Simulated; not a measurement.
# CH4GeOS: one molecule under many settings, part 2 of 2

Gaussian basis; the settings change from run to run.

### 7 SPW92/cc-pVTZ-DK

Options: high accuracy.

in.yaml reads:

```yaml
crystal:
  periodic: [false, false, false]
  atoms:
    - {symbol: C, position_ang: [-0.220601, 0.983984, 0.061920]}
    - {symbol: O, position_ang: [-0.739067, 0.065547, 0.987148]}
    - {symbol: Ge, position_ang: [-0.528203, -1.695032, 1.136730]}
    - {symbol: S, position_ang: [0.847565, -2.197308, -0.594766]}
    - {symbol: H, position_ang: [0.874987, 1.011887, 0.087959]}
    - {symbol: H, position_ang: [-0.541110, 0.754431, -0.960992]}
    - {symbol: H, position_ang: [-0.592629, 1.978385, 0.320118]}
    - {symbol: H, position_ang: [0.991258, -0.959094, -1.093815]}
basis:
  gaussian: {orbitals: cc-pVTZ-DK}
hamiltonian: {xc: {name: SPW92}}
accuracy: high
```

The run is started by

```bash
$ dft run in.yaml --threads 4 --pin off --events-out ev --progress --plain --max-ram 10444MiB
```

The log of the run:

```text
Functional definition: SPW92
  name "SPW92"
  cite "Dirac, Proc. Camb. Phil. Soc. 26, 376 (1930) doi:10.1017/S0305004100016108"
  cite "Slater, Phys. Rev. 81, 385 (1951) doi:10.1103/PhysRev.81.385"
  cite "Perdew & Wang, Phys. Rev. B 45, 13244 (1992) doi:10.1103/PhysRevB.45.13244"
  exchange = slater_x
  correlation = pw_c
3351 factors; integrals over basis functions are off by at most 4.6e-9 eV
mean field evaluation 1: about -70968.7695 eV, gradient 7.0e1 eV
mean field evaluation 2: about -70865.4772 eV, gradient 2.1e2 eV
mean field evaluation 4: about -70977.1631 eV, gradient 2.3e1 eV
mean field evaluation 8: about -70978.5157 eV, gradient 3.4e-1 eV
mean field evaluation 16: about -70978.5124 eV, gradient 1.6e-4 eV
mean field -70978.51240136 eV, -2608.4122197863 hartree, gradient 4.7e-8 eV, S^2 0.000000; 0 other end points of the search recorded, 0 dependent functions left out
reference -70978.51240455 eV, -2608.4122199035 hartree; 33, 33 occupied and 160, 160 virtual orbitals, 3351 factors
Total energy: -70978.51240455 eV, -2608.4122199035 hartree
Relativity: scalar
```

Run time: 7 s. Hardware: 4 threads of Arm Neoverse V1, shared host; peak memory 0.89 GiB.

### 8 revPBE/def2-SVPD

This run has atoms shaken by 0.03 Å.

in.yaml reads:

```yaml
crystal:
  periodic: [false, false, false]
  atoms:
    - {symbol: C, position_ang: [-0.217567, 0.995001, 0.089727]}
    - {symbol: O, position_ang: [-0.727081, 0.117499, 0.997011]}
    - {symbol: Ge, position_ang: [-0.491754, -1.663583, 1.128037]}
    - {symbol: S, position_ang: [0.817158, -2.259763, -0.590808]}
    - {symbol: H, position_ang: [0.882766, 0.997391, 0.151060]}
    - {symbol: H, position_ang: [-0.527926, 0.802707, -0.936374]}
    - {symbol: H, position_ang: [-0.652782, 1.974591, 0.312740]}
    - {symbol: H, position_ang: [0.993136, -0.983620, -1.078631]}
basis:
  gaussian: {orbitals: def2-SVPD}
hamiltonian: {xc: {name: revPBE}}
```

Launched as before.

The log of the run:

```text
Functional definition: revPBE
  name "revPBE"
  cite "Zhang & Yang, Phys. Rev. Lett. 80, 890 (1998) doi:10.1103/PhysRevLett.80.890"
  cite "Perdew, Burke & Ernzerhof, Phys. Rev. Lett. 77, 3865 (1996) doi:10.1103/PhysRevLett.77.3865"
  parameter kappa = 1.245
  parameter beta = 0.06672455060314922
  exchange = pbe_x(kappa = kappa, mu = beta*pi^2/3)
  correlation = pbe_c(beta = beta)
1289 factors; their error is unknown
mean field evaluation 1: about -70475.3860 eV, gradient 6.4e1 eV
mean field evaluation 2: about -70372.7924 eV, gradient 2.0e2 eV
mean field evaluation 4: about -70482.6439 eV, gradient 2.2e1 eV
mean field evaluation 8: about -70484.0973 eV, gradient 1.7e-1 eV
mean field evaluation 16: about -70484.0569 eV, gradient 1.9e-4 eV
mean field -70484.05691920 eV, -2590.2413159710 hartree, gradient 4.0e-5 eV, S^2 0.000000; 0 other end points of the search recorded, 0 dependent functions left out
reference -70484.05697538 eV, -2590.2413180354 hartree; 33, 33 occupied and 107, 107 virtual orbitals, 1289 factors
Total energy: -70484.05697538 eV, -2590.2413180354 hartree
```

It took 1.3 s on 4 threads of Arm Neoverse V1, shared host; peak memory 0.4 GiB.

### 9 SVWN5/aug-pcseg-2

Options: coordinates scaled by 1.05, density fitting with cc-pVTZ-jkfit.

in.yaml reads:

```yaml
crystal:
  periodic: [false, false, false]
  atoms:
    - {symbol: C, position_ang: [-0.231631, 1.033183, 0.065016]}
    - {symbol: O, position_ang: [-0.776020, 0.068824, 1.036505]}
    - {symbol: Ge, position_ang: [-0.554613, -1.779784, 1.193566]}
    - {symbol: S, position_ang: [0.889943, -2.307173, -0.624505]}
    - {symbol: H, position_ang: [0.918736, 1.062482, 0.092356]}
    - {symbol: H, position_ang: [-0.568166, 0.792153, -1.009042]}
    - {symbol: H, position_ang: [-0.622261, 2.077304, 0.336124]}
    - {symbol: H, position_ang: [1.040821, -1.007049, -1.148505]}
basis:
  gaussian: {orbitals: aug-pcseg-2, fitting: {mean_field: cc-pVTZ-jkfit}}
hamiltonian: {xc: {name: SVWN5}}
output: {forces: true}
```

Launched as before.

The log of the run, cut to the lines that bear on the results:

```text
Functional definition: SVWN5
  name "SVWN5"
  cite "Dirac, Proc. Camb. Phil. Soc. 26, 376 (1930) doi:10.1017/S0305004100016108"
  cite "Slater, Phys. Rev. 81, 385 (1951) doi:10.1103/PhysRev.81.385"
  cite "Vosko, Wilk & Nusair, Can. J. Phys. 58, 1200 (1980) doi:10.1139/p80-159"
[...]
606 factors; integrals over basis functions are off by at most 9.1e-1 eV
[...]
mean field -70359.59176671 eV, -2585.6673059825 hartree, gradient 2.6e-5 eV, S^2 0.000000; 0 other end points of the search recorded, 0 dependent functions left out
[...]
reference -70359.59182690 eV, -2585.6673081944 hartree; 33, 33 occupied and 260, 260 virtual orbitals, 606 factors
Total energy: -70359.59182690 eV, -2585.6673081944 hartree
Atom 0 at    -0.231631     1.033183     0.065016 Å, force    -0.173745    -0.556969     0.370829 eV/Å
Atom 1 at    -0.776020     0.068824     1.036505 Å, force     0.897391    -0.086338    -1.188041 eV/Å
Atom 2 at    -0.554613    -1.779784     1.193566 Å, force     0.562862     1.577769    -1.148042 eV/Å
Atom 3 at     0.889943    -2.307173    -0.624505 Å, force    -0.525820     1.216011     0.409413 eV/Å
Atom 4 at     0.918736     1.062482     0.092356 Å, force    -1.280080    -0.134850     0.025787 eV/Å
Atom 5 at    -0.568166     0.792153    -1.009042 Å, force     0.345480     0.160874     1.229972 eV/Å
Atom 6 at    -0.622261     2.077304     0.336124 Å, force     0.381601    -1.254658    -0.207265 eV/Å
Atom 7 at     1.040821    -1.007049    -1.148505 Å, force    -0.207690    -0.921839     0.507347 eV/Å
Dipole moment:    -0.028208     0.217220    -0.015444 e Å
```

Run time: 2.1 s. Hardware: 4 threads of Arm Neoverse V1, shared host; peak memory 0.44 GiB.

Largest force 2.031 eV/Å, dipole 1.05 D.

### 10 wB97X/def2-SVP

Options: finite nuclei.

in.yaml reads:

```yaml
crystal:
  periodic: [false, false, false]
  atoms:
    - {symbol: C, position_ang: [-0.220601, 0.983984, 0.061920]}
    - {symbol: O, position_ang: [-0.739067, 0.065547, 0.987148]}
    - {symbol: Ge, position_ang: [-0.528203, -1.695032, 1.136730]}
    - {symbol: S, position_ang: [0.847565, -2.197308, -0.594766]}
    - {symbol: H, position_ang: [0.874987, 1.011887, 0.087959]}
    - {symbol: H, position_ang: [-0.541110, 0.754431, -0.960992]}
    - {symbol: H, position_ang: [-0.592629, 1.978385, 0.320118]}
    - {symbol: H, position_ang: [0.991258, -0.959094, -1.093815]}
basis:
  gaussian: {orbitals: def2-SVP, nuclear_model: gaussian}
hamiltonian: {xc: {name: wB97X}}
output: {forces: true}
```

Same command.

The log of the run, cut to the lines that bear on the results:

```text
Functional definition: wB97X
  name "wB97X"
  cite "Chai & Head-Gordon, J. Chem. Phys. 128, 084106 (2008) doi:10.1063/1.2834918"
  cite "Becke, J. Chem. Phys. 107, 8554 (1997) doi:10.1063/1.475007"
[...]
  # The coefficients of nought are those of the uniform gas.
[...]
      + exact_x_lr(omega)
[...]
      + integral(e_c_pw_opposite_spin*poly(b97_u_opposite, 1, cos1, cos2, cos3, cos4))
956 factors; integrals over basis functions are off by at most 1.2e-3 eV
262 factors; integrals over basis functions are off by at most 7.8e-6 eV
[...]
mean field -70490.88820549 eV, -2590.4923611117 hartree, gradient 2.5e-5 eV, S^2 0.000000; 0 other end points of the search recorded, 0 dependent functions left out
[...]
reference -70490.88817914 eV, -2590.4923601432 hartree; 33, 33 occupied and 65, 65 virtual orbitals, 956 factors
Total energy: -70490.88817914 eV, -2590.4923601432 hartree
Atom 0 at    -0.220601     0.983984     0.061920 Å, force    -0.195578    -0.180766     0.307766 eV/Å
Atom 1 at    -0.739067     0.065547     0.987148 Å, force     0.087681    -0.083565    -0.097155 eV/Å
Atom 2 at    -0.528203    -1.695032     1.136730 Å, force    -0.032497    -0.083613     0.064250 eV/Å
Atom 3 at     0.847565    -2.197308    -0.594766 Å, force    -0.072394     0.034325     0.089270 eV/Å
Atom 4 at     0.874987     1.011887     0.087959 Å, force     0.303351     0.028415    -0.019311 eV/Å
Atom 5 at    -0.541110     0.754431    -0.960992 Å, force    -0.068439    -0.039086    -0.294899 eV/Å
Atom 6 at    -0.592629     1.978385     0.320118 Å, force    -0.068887     0.278248     0.024635 eV/Å
Atom 7 at     0.991258    -0.959094    -1.093815 Å, force     0.046763     0.046042    -0.074554 eV/Å
Dipole moment:     0.005392     0.314451    -0.084723 e Å
```

Run time: 3.2 s. Hardware: 4 threads of Arm Neoverse V1, shared host; peak memory 0.4 GiB.

Largest force 0.407 eV/Å, dipole 1.56 D.

### 11 The runs in one table

```tsv
level	charge	multiplicity	geometry	functions	energy (eV)	time
wB97X-V/x2c-TZVPPall	0	1	relaxed	208	-71122.904	21 s
BLYP/def2-mTZVPP	-1	2	scaled, point charge	126	-70500.335	2.1 s
PBE0-DH/def2-mTZVP	0	1	shaken, point charge	113	-70483.883	1.5 s
revPBE/cc-pVDZ	0	1	shaken	93	-70493.845	0.85 s
wB97X-V/def2-mTZVPP	0	1	shaken	126	-70487.362	30 s
SPW92/cc-pVTZ-DK	0	1	relaxed	193	-70978.512	7 s
revPBE/def2-SVPD	0	1	shaken	140	-70484.057	1.3 s
SVWN5/aug-pcseg-2	0	1	scaled	293	-70359.592	2.1 s
wB97X/def2-SVP	0	1	relaxed	98	-70490.888	3.2 s
```

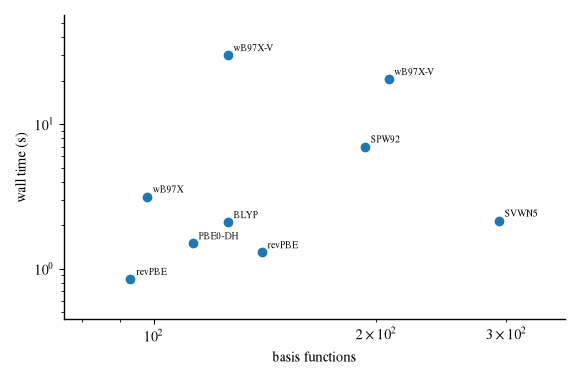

Wall time against the number of basis functions (shared host).

### 12 Results

The summary covers parts 1 to 2.

```
                                         quantity                      value
                                             runs                          9
                                         quickest     revPBE/cc-pVDZ, 0.85 s
                                          slowest  wB97X-V/def2-mTZVPP, 30 s
spread of total energies, same state and geometry                   632.0 eV
```

In words: wB97X-V/def2-mTZVPP took 35 times as long as revPBE/cc-pVDZ. The jobs differ in tasks and options as well as level. The totals spread over 632 eV; they can't be compared across methods or bases. Some of these runs are scalar-relativistic and others not, which shifts the totals of all-electron atoms past neon by several eV an atom and more; core potentials, where a basis has them, take the core out of the total altogether. At the PBE0-D4/def2-TZVP geometry and in the same state, the sound runs without point charges leave forces up to 0.41 eV/Å (wB97X/def2-SVP), against 56.5 eV/Å where the atoms were moved.
